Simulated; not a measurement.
# The substitutional impurity Al_Si in SiC (P6_3mc) at charge +1

How does the lattice of SiC (P6_3mc) respond to Al_Si at charge +1, and which states lie at the filling edge? The model is a cell of 108 host atoms with 1 Si taken out and 1 Al put in.

Main program and level: unnamed code; plane-wave PAW DFT, r2SCAN and HSE06; relaxation and single points of a defect supercell at fixed charge in a uniform background.

### Step 1. The structure

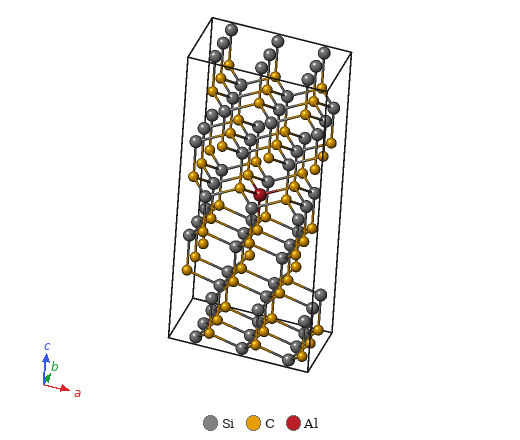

The starting structure, seen from a free direction (silicon grey, carbon orange, aluminium red). Some periodic images of atoms are drawn too.

The cell holds 108 atoms: 53 Si, 54 C and 1 Al. Its edges and angles: a = 9.236 Å, b = 9.236 Å, c = 15.108 Å, α = 90.0°, β = 90.0°, γ = 120.0°. It derives from SiC (space group P6_3mc). Nearest the centre at fractional (0.667, 0.667, 0.500): Al101 at 0.00 Å, C71 at 1.89 Å, C107 at 1.89 Å, C59 at 1.89 Å, C104 at 1.89 Å, Si77 at 3.08 Å, Si53 at 3.08 Å, Si5 at 3.08 Å. The cell carries charge +1.

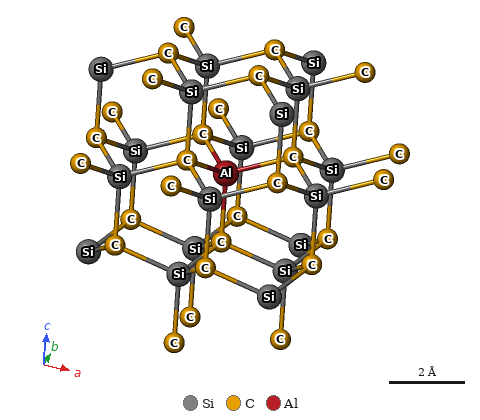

The atoms within 5 Å of the centre.

Screening for the image-charge correction: ε∞ = (7.09, 7.09, 7.35), ε0 = (10.43, 10.43, 10.95), computed on the host (DFPT, PBEsol, on the r2SCAN cell), and a cell off the functional's own equilibrium shifts the ionic part.

The cell's shortest repeat is 9.2 Å.

### Step 2. Relaxing the atoms, r2SCAN

Random displacements of about 0.05 Å break the site symmetry at the start, so that the relaxation can reach a distorted minimum if there is one. Forces are taken at one point at (¼, ¼, ¼). The cell holds 1 electron fewer than the neutral one, with a uniform background that keeps it neutral on the whole.

Input file qp1.relax/input.yaml:

```yaml
crystal:
  lattice:
    - [3.07866498, 0.0, 0.0]
    - [-1.53933249, 2.66620208, 0.0]
    - [0.0, 0.0, 15.1078644]
  atoms:
    - { symbol: Si, position: [0.333333, 0.666667, 0.832985] }
    - { symbol: Si, position: [0.666667, 0.333333, 0.332985] }
    - { symbol: Si, position: [0.666667, 0.333333, 0.666501] }
    - { symbol: Si, position: [0.333333, 0.666667, 0.166501] }
    - { symbol: Si, position: [0.0, 0.0, 0.499722] }
    - { symbol: Si, position: [0.0, 0.0, 0.999722] }
    - { symbol: C, position: [0.0, 0.0, 0.874367] }
    - { symbol: C, position: [0.0, 0.0, 0.374367] }
    - { symbol: C, position: [0.333333, 0.666667, 0.707997] }
    - { symbol: C, position: [0.666667, 0.333333, 0.207997] }
    - { symbol: C, position: [0.666667, 0.333333, 0.541528] }
    - { symbol: C, position: [0.333333, 0.666667, 0.041528] }
  supercell: [3, 3, 1]
  defects: [{ substitution: { at: 100, symbol: Al } }]
total_charge: 1
basis:
  ecutwfc: 500
  xc_grid: 2
hamiltonian:
  xc: r2scan
  pseudopotentials: { kind: paw, paw: { folder: soft_1 } }
kpoints:
  mp_grid: { grid: [1, 1, 1], shift: [0.25, 0.25, 0.25] }
scf:
  occupations: { method: fixed }
  max_iter: 60
output:
  forces: true
  charged_corrections:
    epsilon: [7.09, 7.09, 7.35]
    static_epsilon: [10.43, 10.43, 10.95]
    defect_position: [0.666667, 0.666667, 0.499722]
relax:
  f_tol: 0.02
  max_steps: 60
  random_displacement: { amplitude: 0.05, seed: 4909 }
checkpoint:
  write: "../qp1.relax.run"
  compress: false
  write_wavefunctions: true
  write_every: 100000
```

Command:

```bash
dft run input.yaml --threads 8 --pin off --max-ram 18841MiB --backend cpu --events-out ev --progress --plain --runs-dir out
```

Numbers of over 12 decimals in the logs are rounded to 6 here.

The log of the run:

```text
[... repeated set-up lines and file paths are left out, and long positions are rounded to six places ...]
Engine: dft, aarch64-unknown-linux-gnu
Pseudopotentials: kind: paw
Pseudopotential: Si, paw, valence charge 4, recommended cutoff 500 eV (meta_gga), soft_1/Si.paw
Pseudopotential: C, paw, valence charge 4, recommended cutoff 500 eV (meta_gga), soft_1/C.paw
Pseudopotential: Al, paw, valence charge 3, recommended cutoff 500 eV (meta_gga), soft_1/Al.paw
Functional definition: r2SCAN
  parameter k0 = 0.174
  parameter k1 = 0.065
  parameter a1 = 4.9479
  exchange = r2scan_x(k0 = k0, k1 = k1, a1 = a1)
  correlation = r2scan_c
Crystal: 108 atoms, lattice volume = 1116.095 Å³
Basis set: ecut = 500 eV, 28399 PW (Γ), exchange–correlation on 144×144×240 points (8 copies of the dense FFT grid, shifted against one another)
Bands: 323, of which v1, the nominal top of the filled ones, is band 215 counted from 1 (214 counted from 0)
Symmetry: 1 space group operations
k-points: 1
Non-local potential: Si, projectors of the file, l = 0: 2, l = 1: 2, l = 2: 1
Non-local potential: C, projectors of the file, l = 0: 2, l = 1: 2, l = 2: 1
Non-local potential: Al, projectors of the file, l = 0: 2, l = 1: 2, l = 2: 1
PAW form: soft (Blöchl's): semilocal exchange-correlation on the pseudo side does not see the compensation charge
PAW frozen core: Si, regenerated for the run's functional (the file was generated under x = pbe(κ = 0.804, μ = 0.219515), c = pbe(β = 0.066725))
PAW frozen core: C, regenerated for the run's functional (the file was generated under x = pbe(κ = 0.804, μ = 0.219515), c = pbe(β = 0.066725))
PAW frozen core: Al, regenerated for the run's functional (the file was generated under x = pbe(κ = 0.804, μ = 0.219515), c = pbe(β = 0.066725))
PAW one-centre angular grid: Si, 302 points (default); XC on 160 Gauss nodes
PAW one-centre angular grid: C, 302 points (default); XC on 219 of its mesh's 2255 points in the sphere
PAW one-centre angular grid: Al, 302 points (default); XC on 160 Gauss nodes
Initial density: superposition of atomic densities (chi_scale 0.1, normalization cell, long waves kept (reshape's long-wave potential 0.05 eV rms))
Initial wavefunctions: pseudopotential atomic-orbital guess
Functional: x = r2scan, c = r2scan; τ floored in thin density (d = 2e-4 eV/Å³)
SCF iter   1: F=—  HF=-48100.035501 eV  |F-HF|=—  |Δ(HF+E_count)|=         —  Δρ=1.33e-1  dr2=2.45e2  dr2_τ=2.73e1  ethr=3.10e-3  ⟨swp⟩=5.0  Hψ=1106  notcnv=0  defer=105
preconditioner: auto → Resta (q_TF=auto, 2.327 Å⁻¹)  ε∞=3.9  [insulator: Δε(μ)=0.086 eV  Ē_g=13.632 eV  n_scr=244 (ndim 8)  ℏωp=23.0 eV  f_vac=0.000  ε∞_Penn≈3.9]
SCF iter   2: F=—  HF=-48038.897868 eV  |F-HF|=—  |Δ(HF+E_count)|=    6.11e1  Δρ=4.89e-2  dr2=2.56e1  dr2_τ=2.80e0  ethr=3.10e-3  ⟨swp⟩=3.0  Hψ=675  notcnv=0  defer=103
SCF iter   3: F=—  HF=-48040.517313 eV  |F-HF|=—  |Δ(HF+E_count)|=    1.62e0  Δρ=1.97e-2  dr2=4.61e0  dr2_τ=1.49e-1  ethr=3.10e-3  ⟨swp⟩=3.0  Hψ=430  notcnv=0  defer=105
SCF iter   4: F=—  HF=-48041.292655 eV  |F-HF|=—  |Δ(HF+E_count)|=   7.75e-1  Δρ=1.06e-2  dr2=5.15e0  dr2_τ=1.21e-1  ethr=1.07e-3  ⟨swp⟩=4.0  Hψ=397  notcnv=0  defer=106
SCF iter   5: F=—  HF=-48040.868643 eV  |F-HF|=—  |Δ(HF+E_count)|=   4.24e-1  Δρ=3.68e-3  dr2=3.26e-1  dr2_τ=1.34e-2  ethr=1.07e-3  ⟨swp⟩=2.0  Hψ=334  notcnv=0  defer=105
SCF iter   6: F=—  HF=-48040.828523 eV  |F-HF|=—  |Δ(HF+E_count)|=   4.01e-2  Δρ=1.83e-3  dr2=4.12e-2  dr2_τ=8.61e-4  ethr=7.59e-5  ⟨swp⟩=4.0  Hψ=406  notcnv=0  defer=106
SCF iter   7: F=—  HF=-48040.825769 eV  |F-HF|=—  |Δ(HF+E_count)|=   2.75e-3  Δρ=8.42e-4  dr2=2.19e-2  dr2_τ=6.35e-4  ethr=9.57e-6  ⟨swp⟩=3.0  Hψ=389  notcnv=0  defer=106
SCF iter   8: F=—  HF=-48040.824476 eV  |F-HF|=—  |Δ(HF+E_count)|=   1.29e-3  Δρ=2.89e-4  dr2=2.22e-3  dr2_τ=1.01e-4  ethr=5.10e-6  ⟨swp⟩=2.0  Hψ=295  notcnv=0  defer=106
SCF iter   9: F=—  HF=-48040.823943 eV  |F-HF|=—  |Δ(HF+E_count)|=   5.33e-4  Δρ=1.23e-4  dr2=2.77e-4  dr2_τ=1.28e-5  ethr=5.15e-7  ⟨swp⟩=3.0  Hψ=525  notcnv=0  defer=106
SCF iter  10: F=—  HF=-48040.823915 eV  |F-HF|=—  |Δ(HF+E_count)|=   2.88e-5  Δρ=4.55e-5  dr2=2.73e-5  dr2_τ=1.73e-6  ethr=6.43e-8  ⟨swp⟩=2.0  Hψ=385  notcnv=0  defer=106
SCF iter  11: F=-48040.823913 eV  HF=-48040.823915 eV  |F-HF|=1.88e-6  |Δ(HF+E_count)|=   8.62e-8  Δρ=1.22e-5  dr2=2.89e-6  dr2_τ=2.26e-7  ethr=2.33e-9  ⟨swp⟩=4.0  Hψ=939  notcnv=0
SCF 1 converged in 11 iterations: F = -48040.823913 eV  dr2 = 2.89e-6
  greatest PAW one-centre occupation: 0.674 electrons in one spin orbital (limit 2), on the C atom at site 70 (counted from 0), in its partial waves of l = 0
relax step   1: F+E_penalty+E_count = -48040.82391282 eV  Δ(F+E_penalty+E_count) = +0.000e0 eV  max|allowed force component| = 2.949e0 eV/Å  Δτ_max = 0.0000 Å  (11 SCF iters, dr2 threshold 1.00e-5 eV, accepted)
[... the SCF cycles and remarks between the steps are left out from here to the last step ...]
relax step   2: F+E_penalty+E_count = -48043.77404529 eV  Δ(F+E_penalty+E_count) = -2.950e0 eV  max|allowed force component| = 1.463e0 eV/Å  Δτ_max = 0.0983 Å  (7 SCF iters, dr2 threshold 1.00e-4 eV, accepted)
relax step   3: F+E_penalty+E_count = -48044.81954007 eV  Δ(F+E_penalty+E_count) = -1.045e0 eV  max|allowed force component| = 2.312e-1 eV/Å  Δτ_max = 0.0595 Å  (7 SCF iters, dr2 threshold 1.00e-4 eV, accepted)
relax step   4: F+E_penalty+E_count = -48044.82458273 eV  Δ(F+E_penalty+E_count) = -5.043e-3 eV  max|allowed force component| = 1.456e-1 eV/Å  Δτ_max = 0.0176 Å  (6 SCF iters, dr2 threshold 3.34e-6 eV, accepted)
relax step   5: F+E_penalty+E_count = -48044.82784868 eV  Δ(F+E_penalty+E_count) = -3.266e-3 eV  max|allowed force component| = 2.040e-2 eV/Å  Δτ_max = 0.0099 Å  (7 SCF iters, dr2 threshold 1.33e-6 eV, accepted)
SCF iter   1: F=—  HF=-48044.828512 eV  |F-HF|=—  |Δ(HF+E_count)|=         —  Δρ=1.18e-4  dr2=2.44e-4  dr2_τ=8.78e-5  ethr=2.92e-7  ⟨swp⟩=4.0  Hψ=600  notcnv=0  defer=106
SCF iter   2: F=—  HF=-48044.828498 eV  |F-HF|=—  |Δ(HF+E_count)|=   1.35e-5  Δρ=6.82e-5  dr2=1.85e-4  dr2_τ=5.43e-6  ethr=5.66e-8  ⟨swp⟩=3.0  Hψ=494  notcnv=0  defer=103
SCF iter   3: F=—  HF=-48044.828453 eV  |F-HF|=—  |Δ(HF+E_count)|=   4.46e-5  Δρ=5.00e-5  dr2=7.50e-5  dr2_τ=1.72e-6  ethr=4.31e-8  ⟨swp⟩=2.0  Hψ=255  notcnv=0  defer=102
SCF iter   4: F=—  HF=-48044.828041 eV  |F-HF|=—  |Δ(HF+E_count)|=   4.12e-4  Δρ=2.13e-5  dr2=1.04e-5  dr2_τ=1.55e-7  ethr=1.74e-8  ⟨swp⟩=1.0  Hψ=221  notcnv=0  defer=102
SCF iter   5: F=—  HF=-48044.828040 eV  |F-HF|=—  |Δ(HF+E_count)|=   6.05e-7  Δρ=6.06e-6  dr2=4.78e-7  dr2_τ=2.13e-8  ethr=2.41e-9  ⟨swp⟩=3.0  Hψ=402  notcnv=0  defer=102
SCF iter   6: F=-48044.828040 eV  HF=-48044.828040 eV  |F-HF|=1.13e-8  |Δ(HF+E_count)|=   5.57e-8  Δρ=2.20e-6  dr2=3.93e-8  dr2_τ=1.90e-9  ethr=2.33e-11  ⟨swp⟩=3.0  Hψ=972  notcnv=0
SCF 6 converged in 6 iterations: F = -48044.828040 eV  dr2 = 3.93e-8
relax step   6: F+E_penalty+E_count = -48044.82804049 eV  Δ(F+E_penalty+E_count) = -1.918e-4 eV  max|allowed force component| = 9.372e-3 eV/Å  Δτ_max = 0.0012 Å  (6 SCF iters, accepted)
NSCF: frozen V_eff on 1 k-points
the band table was solved once a step of the walk had ended and its energy, with any forces and stress, was formed, with the checks that follow a solve (1722 applications of the Hamiltonian). They found nothing against the state; [...]
iter 1 solved again at ethr=9.16e-12 eV; its pass at ethr=3.10e-3 eV (dr2=3.94e-8 eV) is discarded
SCF iter   1: F=—  HF=-48044.828040 eV  |F-HF|=—  |Δ(HF+E_count)|=         —  Δρ=2.20e-6  dr2=3.93e-8  dr2_τ=1.89e-9  ethr=9.16e-12  ⟨swp⟩=1.0  Hψ=898  notcnv=0
SCF iter   2: F=-48044.828040 eV  HF=-48044.828040 eV  |F-HF|=5.91e-9  |Δ(HF+E_count)|=   9.92e-9  Δρ=1.33e-6  dr2=1.42e-8  dr2_τ=2.84e-10  ethr=9.15e-12  ⟨swp⟩=3.0  Hψ=665  notcnv=0
SCF 7 converged in 2 iterations: F = -48044.828040 eV  dr2 = 1.42e-8
NSCF: frozen V_eff on 1 k-points
the band table was solved once a step of the walk had ended and its energy, with any forces and stress, was formed, with the checks that follow a solve (1047 applications of the Hamiltonian). They found nothing against the state; [...]
SCF converged after 2 iterations
Free energy (F): -48044.828040 eV
Harris-Foulkes:  -48044.828040 eV  (|F-HF|=5.91e-9)
Internal energy: -48044.828040 eV  (E = F + TS)
E sigma→0 (E₀):  -48044.828040 eV
Fermi energy:    9.046429 eV
--- Per-component energies (eV) ---
  E_band       = 1346.378524
  E_kinetic    = 7170.505660
  E_local      = -5144.960873  (includes V_loc(G=0)·N_el)
  E_nonlocal   = 2368.003929
  E_hartree    = 1744.934043
  E_xc         = -5448.634507
  E_vxc        = -6326.103729  (∫ρ·V_xc dr)
  E_paw        = -33430.137178  (= ΣΔE_a)
  E_vpaw       = -505.401911  (= ΣTr[D̂ρ^β])
  E_aug_tail   = 0.000787  (compensation charges beyond the density's cutoff)
  E_vtau       = 294.466677  (kinetic-family band-sum trace: ∫τ·v_τ [+ j·A + Jᵃ·Aᵃ] dr)
  E_ewald      = -15299.091048
  E_core_change = -5.448852  (= ΣΔE_core)
  E_smearing   = -0.000000  (= −TS)
  E_closure    = 0.000000  (closes the sum)
  E_deformation_potential = 18.079271  (in the stress; not in F)
  Σ components = -48044.828040   (vs F -48044.828040, Δ=0.00e0)
--- Forces (eV/Å), atoms counted from 1 ---
  atom   1  Si     0.00062809    -0.00036642     0.00110939
  atom   2  Si     0.00083606     0.00164600    -0.00241917
  [... 2 atoms left out ...]
  atom   5  Si     0.00220750    -0.00205410    -0.00238540
  [... 47 atoms left out ...]
  atom  53  Si     0.00398840     0.00122767    -0.00168921
  [... 5 atoms left out ...]
  atom  59  C     -0.00263992    -0.00211729     0.00533289
  [... 5 atoms left out ...]
  atom  65  Si    -0.00241167    -0.00366056    -0.00580364
  [... 5 atoms left out ...]
  atom  71  C      0.00062822     0.00211885     0.00705385
  [... 5 atoms left out ...]
  atom  77  Si     0.00184702     0.00085489    -0.00555561
  [... 11 atoms left out ...]
  atom  89  Si     0.00234934     0.00194387    -0.00424474
  [... 11 atoms left out ...]
  atom 101  Al    -0.00030409    -0.00094535    -0.00997435
  [... 2 atoms left out ...]
  atom 104  C      0.00231282     0.00165111     0.00853226
  [... 2 atoms left out ...]
  atom 107  C      0.00086076     0.00401237     0.00468100
  [... 1 atom left out ...]
  max |Σ_I F_I| component: 6.24e-2 eV/Å
--- Charged-cell corrections in eV (Makov–Payne, q = +1.000 e, ε = [10.430, 10.430, 10.950]) ---
  F (periodic)     = -48044.828040  (uncorrected; the corrections below are reported, never added to it)
  E_corr1          = +0.166523  (monopole, q²α_M/2ε̄L, of the cell on which ε is isotropic)
  F Makov-Payne    = -48044.661518  (F + E_corr1; no measured alignment; for a localised charge, not one spread in a band: unchecked)
  no potential alignment in this run, which stands beside a crystal: run the host's input off dft write-host-input, and read the two finished runs by dft place-levels (neither reads a slab, a wire or a sheet, whose cell leaves a vacuum)
--- Band table (eV) ---
  k-point 0: bands = ["-6.4584", "-6.1727", "-5.9933", "-5.9447", [... 315 left out ...] "18.0970", "18.1206", "18.1429", "18.1607"]
--- Relaxed structure (6 steps of the walk, 6 accepted, 0 SCFs on fresh bases) ---
  F+E_penalty+E_count = -48044.82804049 eV   max|allowed force component| = 9.372e-3 eV/Å
  atoms:
    - { symbol: Si, position: [0.112246, 0.220973, 0.832861] }
    - { symbol: Si, position: [0.221239, 0.113263, 0.332834] }
    [... 2 atoms left out ...]
    - { symbol: Si, position: [-0.000436, 0.000148, 0.499857] }
    [... 47 atoms left out ...]
    - { symbol: Si, position: [0.333458, 0.333779, 0.500012] }
    [... 5 atoms left out ...]
    - { symbol: C, position: [0.549458, 0.437322, 0.543174] }
    [... 5 atoms left out ...]
    - { symbol: Si, position: [0.332060, 0.667528, 0.499240] }
    [... 5 atoms left out ...]
    - { symbol: C, position: [0.548379, 0.785131, 0.542968] }
    [... 5 atoms left out ...]
    - { symbol: Si, position: [0.665051, 0.001265, 0.499394] }
    [... 11 atoms left out ...]
    - { symbol: Si, position: [0.664221, 0.334361, 0.500002] }
    [... 11 atoms left out ...]
    - { symbol: Al, position: [0.666106, 0.666606, 0.499191] }
    [... 2 atoms left out ...]
    - { symbol: C, position: [0.665245, 0.669860, 0.367665] }
    [... 2 atoms left out ...]
    - { symbol: C, position: [0.897115, 0.784337, 0.543226] }
    [... 1 atom left out ...]
```

Wall time 96 s (8 threads of Arm Neoverse V2, shared host); peak memory 3.1 GiB; 12 min of CPU time.

Relaxation path:

```csv
step,energy less that of the first step (eV),largest force component (eV/Å)
1,0.0000,2.9486
2,-2.9501,1.4631
3,-3.9956,0.2312
4,-4.0007,0.1456
5,-4.0039,0.0204
6,-4.0041,0.0094
```

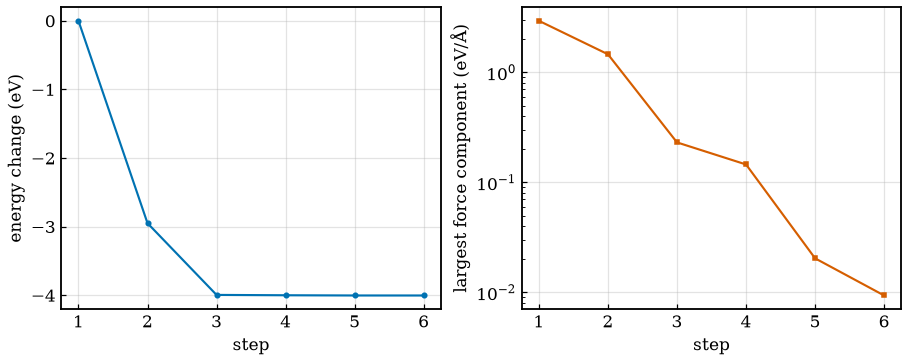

Energy and largest force along the relaxation.

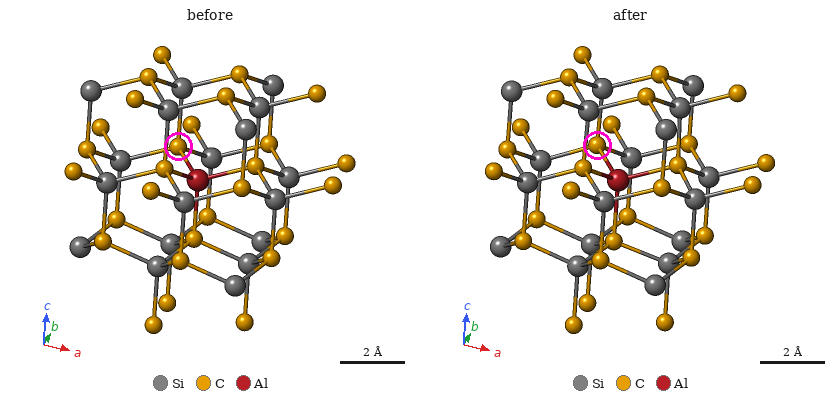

Before and after: the atoms that start within 5 Å of the centre. C71, which moves most, is ringed if it is among them.

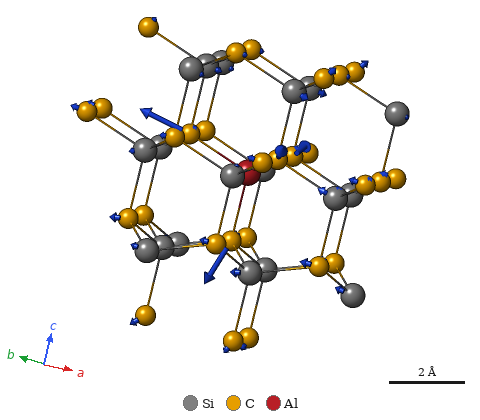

Displacements in the relaxation from the typed sites near the centre, exaggerated, the mean shift taken out; the longest in the cell stands for 0.12 Å.

The atoms that moved most (Å, from the sites as typed, ahead of the random displacement, the mean shift of all atoms taken out):

```
atom      dx      dy      dz  length
 C71  -0.098   0.056   0.025   0.115
C104  -0.025   0.023  -0.098   0.104
C107   0.048   0.050   0.029   0.075
 C59  -0.021  -0.059   0.028   0.069
 C92  -0.023   0.018   0.000   0.029
 C80  -0.022   0.018  -0.004   0.029
 C43   0.023  -0.015   0.008   0.029
 C32  -0.021   0.018  -0.002   0.028
```

The largest force component ends at 0.0094 eV/Å, within the tolerance of 0.02 eV/Å. The energy fell by 4.00 eV, counted from the randomly displaced start.

Neighbours of Al101 at the end:

```
atom  distance (Å)
 C59         1.951
C107         1.964
C104         1.987
 C71         2.002
Si89         3.060
Si29         3.062
Si50         3.071
Si53         3.073
Si63         3.076
 Si5         3.080
Si98         3.080
Si65         3.090
Si51         3.093
Si77         3.096
Si99         3.097
Si62         3.099
```

[end of part 1 of 2]

[Logs are printed without paths, hosts, clocks, repeated set-up lines and the standing remarks that a program may print on its own settings, such as how far it seeks lower states.]

[Hosts, paths, dates, database ids (printed as entryN), source tags and the programs' standing remarks are cut or masked in the printed files.]

[A defect's name tells the site on which it was built; relaxed atoms can leave that site.]

[For some hosts the program warned that the k-mesh of the response run may be too coarse for force constants and the static dielectric constant; such warnings are not shown here.]
